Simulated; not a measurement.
# Neighbours in NaNH₂, shell by shell

NaNH₂ (space group Fddd, No. 70), a = 7.863 Å, b = 8.993 Å and c = 10.211 Å. This is the relaxed structure, by PBEsol.

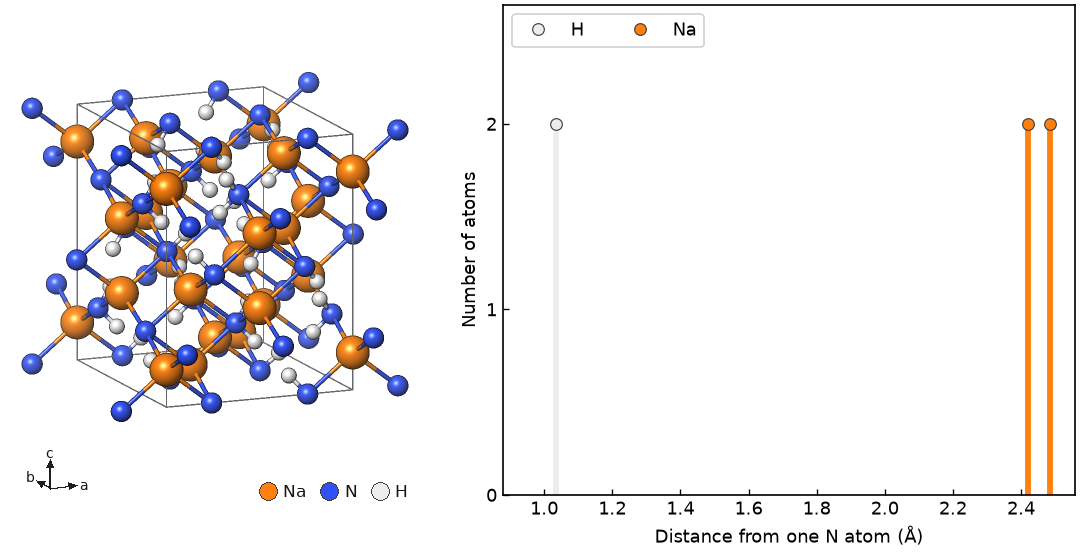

Counting outward from one N, the atoms come in shells: 2 H at 1.03 Å, 2 Na at 2.42 Å and 2 Na at 2.49 Å. These are the distances at which a pair distribution function of the crystal peaks.

| distance (Å) | element | atoms |
| --- | --- | --- |
| 1.034 | H | 2 |
| 2.420 | Na | 2 |
| 2.486 | Na | 2 |

The run (cell relaxation, PBEsol, NaH2N, 16 atoms, k-mesh 6×6×6, cutoff 420 eV) took 79 s on 8 threads of Intel Xeon at 2.70GHz, shared host.
